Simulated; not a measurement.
# H2O+ (doublet): one geometry, many settings at distance O1–H2 = 1.831 Å

Aim: run H2O+ (doublet) at one geometry under a spread of methods and options, and see what each costs and gives.

Program: an electronic-structure code, Gaussian basis. Level of theory: the settings change from run to run. These are calculated values, not measurements.

20 further runs of the same task are left out: 16 that didn't finish, 4 set aside as unsound or not needed.

## Step 1: What is computed

The geometry derives from a PBE0/def2-TZVP stationary point (not a proven minimum). One bond is set to the value named and the two fragments are kept rigid.

3 atoms, charge 1, spin multiplicity 2.

Atoms are counted from 1 here; the program's logs count them from 0.

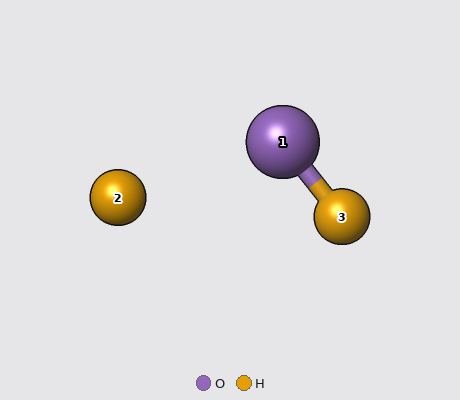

The geometry (oxygen purple, hydrogen amber); atoms are numbered from 1 in the order of the file.

Coordinates:

```
O     0.00000   -0.09123    0.03786
H     0.00000    0.96193   -1.45995
H     0.00000    0.48614    0.85900
```

## Step 2: CCSD on ROHF/cc-pVDZ

File in.yaml:

```yaml
crystal:
  periodic: [false, false, false]
  atoms:
    - {symbol: O, position_ang: [0.000000, -0.091227, 0.037859]}
    - {symbol: H, position_ang: [0.000000, 0.961930, -1.459947]}
    - {symbol: H, position_ang: [0.000000, 0.486144, 0.858999]}
basis:
  gaussian: {orbitals: cc-pVDZ}
total_charge: 1
magnetization: {spin_polarized: false, initial_magnetization: 1}
correlation: {method: ccsd, electrons: all}
```

The run is started by

```
dft run in.yaml --threads 1 --pin off --events-out ev --progress --plain --max-ram 2393MiB
```

Log:

```text
Functional definition: HF
  name "HF"
  cite "Fock, Z. Phys. 61, 126 (1930) doi:10.1007/BF01340294"
  parent pbe
  exchange = exact_x
  correlation = 0
216 factors; integrals over basis functions are off by at most 1.6e-3 eV
mean field evaluation 1: about -2050.1870 eV, gradient 4.2e1 eV
mean field evaluation 2: about -2050.1867 eV, gradient 4.2e1 eV
mean field evaluation 4: about -2053.1866 eV, gradient 1.5e1 eV
mean field evaluation 8: about -2054.1682 eV, gradient 4.6e-1 eV
mean field evaluation 16: about -2050.1864 eV, gradient 4.2e1 eV
mean field evaluation 32: about -2052.9302 eV, gradient 3.8e-1 eV
mean field evaluation 64: about -2047.7469 eV, gradient 1.5e1 eV
mean field -2054.16899957 eV, -75.4893183685 hartree, gradient 2.1e-6 eV, S^2 0.750000; 3 other end points of the search recorded, 0 dependent functions left out
mean field evaluation 96: about -2054.1488 eV, gradient 2.3e0 eV
mean field evaluation 128: about -2054.7472 eV, gradient 1.7e-2 eV
mean field evaluation 160: about -2052.0220 eV, gradient 4.9e-2 eV
mean field evaluation 192: about -2053.9121 eV, gradient 2.3e0 eV
determinant -2054.16899957 eV, -75.4893183685 hartree, with singles and doubles -2059.45575660 eV, -75.6836031057 hartree
determinant -2052.93692470 eV, -75.4440404521 hartree, with singles and doubles -2057.80554592 eV, -75.6229589818 hartree
determinant -2053.75582341 eV, -75.4741344248 hartree, with singles and doubles -2059.46161432 eV, -75.6838183730 hartree
determinant -2053.75582341 eV, -75.4741344248 hartree, with singles and doubles -2059.46645432 eV, -75.6839962399 hartree
determinant -2054.16899957 eV, -75.4893183685 hartree, with singles and doubles -2059.46601270 eV, -75.6839800105 hartree
unrestricted determinant -2054.74720758 eV, -75.5105671208 hartree, S^2 1.2936
reference -2054.16899957 eV, -75.4893183685 hartree; 5, 4 occupied and 19, 20 virtual orbitals, 216 factors
second order -4.66769664 eV of doubles, -0.08475590 eV of singles
cycle   1  -5.29701252 eV  change    6.0e-7 eV  update   2.4e-6
Total energy: -2059.46601209 eV, -75.6839799883 hartree
```

It took 0.42 s on 1 thread of AMD EPYC 9B45, shared host.

From the report: correlation -5.2970 eV; T1 0.045; largest double amplitude 0.16.

## Step 3: CASCI(5,6)/def2-SVP

Changes to in.yaml since step 2:

```diff
@@ -7,5 +7,6 @@
 basis:
-  gaussian: {orbitals: cc-pVDZ}
+  gaussian: {orbitals: def2-SVP}
 total_charge: 1
 magnetization: {spin_polarized: false, initial_magnetization: 1}
-correlation: {method: ccsd, electrons: all}
+hamiltonian: {pseudopotentials: {relativity: none}}
+correlation: {active_space: {window: {electrons: 5, orbitals: 6}, fixed_orbitals: true, states: [{multiplicity: 2, weights: [1, 0.5, 1, 1]}]}}
```

Same command.

Log:

```text
Functional definition: HF
  name "HF"
  cite "Fock, Z. Phys. 61, 126 (1930) doi:10.1007/BF01340294"
  parent pbe
  exchange = exact_x
  correlation = 0
373 factors; integrals over basis functions are off by at most 1.8e-7 eV
mean field evaluation 1: about -2048.2780 eV, gradient 4.2e1 eV
mean field evaluation 2: about -2048.2775 eV, gradient 4.2e1 eV
mean field evaluation 4: about -2051.2881 eV, gradient 1.5e1 eV
mean field evaluation 8: about -2052.2564 eV, gradient 4.5e-1 eV
mean field evaluation 16: about -2052.2569 eV, gradient 2.1e-6 eV
mean field -2052.25690785 eV, -75.4190502938 hartree, gradient 2.1e-6 eV, S^2 0.750000; 2 other end points of the search recorded, 0 dependent functions left out
reference -2052.25690785 eV, -75.4190502938 hartree; 5, 4 occupied and 19, 20 virtual orbitals, 373 factors
state -2052.94111226 eV, -75.4441943421 hartree
state -2051.20253034 eV, -75.3803026350 hartree
state -2048.54285001 eV, -75.2825611858 hartree
state -2048.32961681 eV, -75.2747250103 hartree
Total energy: -2050.11852693 eV, -75.3404662445 hartree
```

It took 0.06 s on 1 thread of AMD EPYC 9B45, shared host.

From the report: 150 determinants; active occupations (of the averaged states) 1.73, 1.48, 1.40, 0.38, 0.00, 0.00.

## Step 4: MRCISD+Q(relaxed)(3,3)/cc-pVDZ

File in.yaml:

```yaml
crystal:
  periodic: [false, false, false]
  atoms:
    - {symbol: O, position_ang: [0.000000, -0.091227, 0.037859]}
    - {symbol: H, position_ang: [0.000000, 0.961930, -1.459947]}
    - {symbol: H, position_ang: [0.000000, 0.486144, 0.858999]}
basis:
  gaussian: {orbitals: cc-pVDZ}
total_charge: 1
magnetization: {spin_polarized: false, initial_magnetization: 1}
correlation: {method: fic_mrcisd_q_relaxed, electrons: all, active_space: {window: {electrons: 3, orbitals: 3}}}
```

Same command.

Log:

```text
Functional definition: HF
  name "HF"
  cite "Fock, Z. Phys. 61, 126 (1930) doi:10.1007/BF01340294"
  parent pbe
  exchange = exact_x
  correlation = 0
216 factors; integrals over basis functions are off by at most 1.6e-3 eV
mean field evaluation 1: about -2050.1870 eV, gradient 4.2e1 eV
mean field evaluation 2: about -2050.1867 eV, gradient 4.2e1 eV
mean field evaluation 4: about -2053.1866 eV, gradient 1.5e1 eV
mean field evaluation 8: about -2054.1682 eV, gradient 4.6e-1 eV
mean field evaluation 16: about -2053.5289 eV, gradient 3.8e0 eV
mean field -2054.16899957 eV, -75.4893183685 hartree, gradient 2.1e-6 eV, S^2 0.750000; 2 other end points of the search recorded, 0 dependent functions left out
reference -2054.16899957 eV, -75.4893183685 hartree; 5, 4 occupied and 19, 20 virtual orbitals, 216 factors
state -2055.38070152 eV, -75.5338475938 hartree
contracted CI cycle   1: correlation 0.00000000 eV, 0.0000000000 hartree, residual 2.25e1 eV
contracted CI cycle   2: correlation -3.92975168 eV, -0.1444157105 hartree, residual 3.24e0 eV
contracted CI cycle   3: correlation -4.05418106 eV, -0.1489884057 hartree, residual 1.26e0 eV
contracted CI cycle   4: correlation -4.07415170 eV, -0.1497223134 hartree, residual 3.88e-1 eV
contracted CI cycle   5: correlation -4.07635848 eV, -0.1498034113 hartree, residual 1.37e-1 eV
contracted CI cycle   6: correlation -4.07666720 eV, -0.1498147564 hartree, residual 8.81e-2 eV
contracted CI cycle   7: correlation -4.07678026 eV, -0.1498189111 hartree, residual 3.41e-2 eV
contracted CI cycle   8: correlation -4.07679697 eV, -0.1498195253 hartree, residual 1.16e-2 eV
contracted CI cycle   9: correlation -4.07679905 eV, -0.1498196019 hartree, residual 4.74e-3 eV
contracted CI cycle  10: correlation -4.07679949 eV, -0.1498196179 hartree, residual 2.44e-3 eV
contracted CI cycle  11: correlation -4.07679959 eV, -0.1498196215 hartree, residual 1.05e-3 eV
state -2055.38070152 eV, -75.5338475938 hartree; corrected -2059.63149046 eV, -75.6900612060 hartree
Total energy: -2059.63149046 eV, -75.6900612060 hartree
```

It took 0.27 s on 1 thread of AMD EPYC 9B45, shared host.

From the report: 5 determinants; active occupations 1.85, 1.00, 0.15.

## Step 5: CASSCF(1,9)/aug-cc-pVDZ

File in.yaml:

```yaml
crystal:
  periodic: [false, false, false]
  atoms:
    - {symbol: O, position_ang: [0.000000, -0.091227, 0.037859]}
    - {symbol: H, position_ang: [0.000000, 0.961930, -1.459947]}
    - {symbol: H, position_ang: [0.000000, 0.486144, 0.858999]}
basis:
  gaussian: {orbitals: aug-cc-pVDZ}
total_charge: 1
magnetization: {spin_polarized: false, initial_magnetization: 1}
correlation: {active_space: {window: {electrons: 1, orbitals: 9}, states: [{multiplicity: 2, weights: [0.5, 1, 1]}]}}
output: {forces: true}
```

Same command.

Log:

```text
Functional definition: HF
  name "HF"
  cite "Fock, Z. Phys. 61, 126 (1930) doi:10.1007/BF01340294"
  parent pbe
  exchange = exact_x
  correlation = 0
668 factors; integrals over basis functions are off by at most 2.1e-7 eV
mean field evaluation 1: about -2049.9998 eV, gradient 4.4e1 eV
mean field evaluation 2: about -2049.9998 eV, gradient 4.4e1 eV
mean field evaluation 4: about -2053.3518 eV, gradient 1.5e1 eV
mean field evaluation 8: about -2054.3390 eV, gradient 2.5e-1 eV
mean field evaluation 16: about -2054.3365 eV, gradient 4.5e-1 eV
mean field -2054.33916430 eV, -75.4955718068 hartree, gradient 2.3e-6 eV, S^2 0.750000; 2 other end points of the search recorded, 0 dependent functions left out
reference -2054.33916430 eV, -75.4955718068 hartree; 5, 4 occupied and 36, 37 virtual orbitals, 668 factors
state -2052.75357788 eV, -75.4373025808 hartree
state -2049.14210165 eV, -75.3045832773 hartree
state -2041.47232281 eV, -75.0227241038 hartree
the calculation of the forces begins
Total energy: -2046.79648536 eV, -75.2183834686 hartree
Atom 0 at     0.000000    -0.091227     0.037859 Å, force    -0.000000    -2.058218    -3.039555 eV/Å
Atom 1 at     0.000000     0.961930    -1.459947 Å, force     0.000000    -0.068525     0.197652 eV/Å
Atom 2 at     0.000000     0.486144     0.858999 Å, force    -0.000000     2.126743     2.841904 eV/Å
Dipole moment:    -0.000000     0.372564    -0.576647 e Å
```

It took 0.39 s on 1 thread of AMD EPYC 9B45, shared host.

From the report: 9 determinants; active occupations (of the averaged states) 0.40, 0.40, 0.20, 0.00, 0.00, 0.00, 0.00, 0.00, 0.00.

## Step 6: NEVPT4(SD)(7,6)/def2-mTZVP

File in.yaml:

```yaml
crystal:
  periodic: [false, false, false]
  atoms:
    - {symbol: O, position_ang: [0.000000, -0.091227, 0.037859]}
    - {symbol: H, position_ang: [0.000000, 0.961930, -1.459947]}
    - {symbol: H, position_ang: [0.000000, 0.486144, 0.858999]}
basis:
  gaussian: {orbitals: def2-mTZVP}
total_charge: 1
magnetization: {spin_polarized: false, initial_magnetization: 1}
correlation: {method: fic_nevpt4_sd, electrons: valence, active_space: {window: {electrons: 7, orbitals: 6}}}
```

Same command.

Log:

```text
Functional definition: HF
  name "HF"
  cite "Fock, Z. Phys. 61, 126 (1930) doi:10.1007/BF01340294"
  parent pbe
  exchange = exact_x
  correlation = 0
284 factors; integrals over basis functions are off by at most 1.2e-3 eV
mean field evaluation 1: about -2050.3858 eV, gradient 4.7e1 eV
mean field evaluation 2: about -2050.3873 eV, gradient 4.7e1 eV
mean field evaluation 4: about -2053.6641 eV, gradient 1.6e1 eV
mean field evaluation 8: about -2054.6968 eV, gradient 3.2e-1 eV
mean field evaluation 16: about -2054.5945 eV, gradient 1.5e0 eV
mean field -2054.69691350 eV, -75.5087188475 hartree, gradient 2.5e-6 eV, S^2 0.750000; 2 other end points of the search recorded, 0 dependent functions left out
reference -2054.69691350 eV, -75.5087188475 hartree; 5, 4 occupied and 25, 26 virtual orbitals, 284 factors
state -2056.85824382 eV, -75.5881462717 hartree
state -2056.85824382 eV, -75.5881462717 hartree; corrected -2060.24539962 eV, -75.7126219514 hartree
Total energy: -2060.24539962 eV, -75.7126219514 hartree
```

Wall time 0.36 s (1 thread of AMD EPYC 9B45, shared host).

From the report: 150 determinants; active occupations 2.00, 1.97, 1.87, 1.00, 0.13, 0.03.

## Step 7: CISD/6-31G*

File in.yaml:

```yaml
crystal:
  periodic: [false, false, false]
  atoms:
    - {symbol: O, position_ang: [0.000000, -0.091227, 0.037859]}
    - {symbol: H, position_ang: [0.000000, 0.961930, -1.459947]}
    - {symbol: H, position_ang: [0.000000, 0.486144, 0.858999]}
basis:
  gaussian: {orbitals: "6-31G*"}
total_charge: 1
magnetization: {spin_polarized: false, initial_magnetization: 1}
correlation: {active_space: {ras: {orbitals: [3, 1, 14], electrons: 7, max_holes: 2, max_particles: 2}, fixed_orbitals: true}}
output: {forces: true}
```

Launched as before.

Log:

```text
Functional definition: HF
  name "HF"
  cite "Fock, Z. Phys. 61, 126 (1930) doi:10.1007/BF01340294"
  parent pbe
  exchange = exact_x
  correlation = 0
190 factors; integrals over basis functions are off by at most 6.1e-4 eV
mean field evaluation 1: about -2049.8381 eV, gradient 4.2e1 eV
mean field evaluation 2: about -2049.8377 eV, gradient 4.3e1 eV
mean field evaluation 4: about -2052.8145 eV, gradient 1.5e1 eV
mean field evaluation 8: about -2053.7916 eV, gradient 4.0e-1 eV
mean field evaluation 16: about -2053.6879 eV, gradient 1.7e0 eV
mean field -2053.79152024 eV, -75.4754462590 hartree, gradient 1.5e-6 eV, S^2 0.750000; 2 other end points of the search recorded, 0 dependent functions left out
reference -2053.79152024 eV, -75.4754462590 hartree; 5, 4 occupied and 14, 15 virtual orbitals, 190 factors
state -2058.50925377 eV, -75.6488197684 hartree
the calculation of the forces begins
Total energy: -2058.50925377 eV, -75.6488197684 hartree
Atom 0 at     0.000000    -0.091227     0.037859 Å, force     0.000000     1.705228    -2.883266 eV/Å
Atom 1 at     0.000000     0.961930    -1.459947 Å, force     0.000000    -1.937748     3.002585 eV/Å
Atom 2 at     0.000000     0.486144     0.858999 Å, force    -0.000000     0.232520    -0.119319 eV/Å
Dipole moment:    -0.000000     0.719121    -0.386304 e Å
```

It took 0.18 s on 1 thread of AMD EPYC 9B45, shared host.

From the report: 2,866 determinants.

## Step 8: CCSD on UHF/STO-3G

File in.yaml:

```yaml
crystal:
  periodic: [false, false, false]
  atoms:
    - {symbol: O, position_ang: [0.000000, -0.091227, 0.037859]}
    - {symbol: H, position_ang: [0.000000, 0.961930, -1.459947]}
    - {symbol: H, position_ang: [0.000000, 0.486144, 0.858999]}
basis:
  gaussian: {orbitals: STO-3G}
total_charge: 1
magnetization: {spin_polarized: true, initial_magnetization: 1}
correlation: {method: ccsd, electrons: outside_noble_gas}
```

Launched as before.

Log:

```text
Functional definition: HF
  name "HF"
  cite "Fock, Z. Phys. 61, 126 (1930) doi:10.1007/BF01340294"
  parent pbe
  exchange = exact_x
  correlation = 0
90 factors; integrals over basis functions are off by at most 8.6e-6 eV
mean field evaluation 1: about -2024.7403 eV, gradient 1.4e1 eV
mean field evaluation 2: about -2024.7433 eV, gradient 1.4e1 eV
mean field evaluation 4: about -2027.2142 eV, gradient 1.5e0 eV
mean field evaluation 8: about -2027.0456 eV, gradient 2.6e-1 eV
mean field evaluation 16: about -2028.1840 eV, gradient 2.6e-4 eV
mean field evaluation 32: about -2027.2028 eV, gradient 1.5e0 eV
mean field evaluation 64: about -2017.4190 eV, gradient 2.4e1 eV
mean field evaluation 96: about -2026.9250 eV, gradient 2.3e0 eV
mean field evaluation 128: about -2023.0538 eV, gradient 9.4e-1 eV
mean field evaluation 160: about -2025.7580 eV, gradient 6.8e-4 eV
mean field evaluation 192: about -2028.1962 eV, gradient 1.8e-2 eV
mean field evaluation 224: about -2025.7571 eV, gradient 2.2e-1 eV
mean field evaluation 256: about -2020.9212 eV, gradient 2.0e0 eV
mean field evaluation 288: about -2025.5393 eV, gradient 7.0e-2 eV
mean field -2028.18396061 eV, -74.5343858001 hartree, gradient 2.8e-6 eV, S^2 1.444929; 10 other end points of the search recorded, 0 dependent functions left out
determinant -2028.18396061 eV, -74.5343858001 hartree, with singles and doubles -2029.30148982 eV, -74.5754542409 hartree
determinant -2027.19711693 eV, -74.4981199636 hartree, with singles and doubles -2028.88024357 eV, -74.5599737268 hartree
determinant -2025.75797289 eV, -74.4452323955 hartree, with singles and doubles -2026.92891592 eV, -74.4882637582 hartree
determinant -2025.52164171 eV, -74.4365473850 hartree, with singles and doubles -2025.85727486 eV, -74.4488816756 hartree
determinant -2028.18396061 eV, -74.5343858001 hartree, with singles and doubles -2029.41718882 eV, -74.5797061006 hartree
determinant -2027.19711693 eV, -74.4981199636 hartree, with singles and doubles -2029.40031628 eV, -74.5790860463 hartree
determinant -2027.04049704 eV, -74.4923642887 hartree, with singles and doubles -2029.40445178 eV, -74.5792380230 hartree
1 core orbitals not correlated: weight in the atoms' cores, before any rotation towards them, 1.000 or more for the frozen orbitals, at most 0.000 for the correlated occupied ones
reference -2028.18396061 eV, -74.5343858001 hartree; 4, 3 occupied and 2, 3 virtual orbitals, 90 factors
second order -0.49340498 eV of doubles, -0.00000000 eV of singles
cycle   1  -0.64286535 eV  change   -1.7e-1 eV  update   4.0e-2
cycle   2  -0.77600088 eV  change   -1.3e-1 eV  update   3.1e-2
cycle   3  -0.91281528 eV  change   -1.4e-1 eV  update   2.5e-2
cycle   4  -1.03449630 eV  change   -1.2e-1 eV  update   1.7e-2
cycle   5  -1.11752921 eV  change   -8.3e-2 eV  update   1.2e-2
cycle   6  -1.18017920 eV  change   -6.3e-2 eV  update   8.4e-3
cycle   7  -1.18246231 eV  change   -2.3e-3 eV  update   6.2e-3
cycle   8  -1.20482836 eV  change   -2.2e-2 eV  update   4.8e-3
cycle   9  -1.23024350 eV  change   -2.5e-2 eV  update   3.0e-3
cycle  10  -1.22689403 eV  change    3.3e-3 eV  update   1.7e-3
cycle  11  -1.23422088 eV  change   -7.3e-3 eV  update   9.8e-4
cycle  12  -1.23257292 eV  change    1.6e-3 eV  update   4.2e-4
cycle  13  -1.23374325 eV  change   -1.2e-3 eV  update   2.0e-4
cycle  14  -1.23342270 eV  change    3.2e-4 eV  update   9.1e-5
cycle  15  -1.23335349 eV  change    6.9e-5 eV  update   2.7e-5
cycle  16  -1.23329109 eV  change    6.2e-5 eV  update   1.1e-5
cycle  17  -1.23322820 eV  change    6.3e-5 eV  update   4.8e-6
cycle  18  -1.23322386 eV  change    4.3e-6 eV  update   9.5e-7
WARN: these amplitudes may be one of several solutions (largest doubles amplitude 0.27, level shift 1.14 eV)
Total energy: -2029.41718448 eV, -74.5797059411 hartree
```

It took 0.15 s on 1 thread of AMD EPYC 9B45, shared host.

From the report: ⟨S²⟩ of the determinant 1.445 (pure doublet: 0.75); correlation -1.2332 eV; T1 0.087; largest double amplitude 0.27. The determinant is far from a pure spin state, so its energy mixes those of several spin states (harmless only where they are near-degenerate, as at dissociation). The report flags that the cluster equations may have other roots.

[end of part 1 of 2]
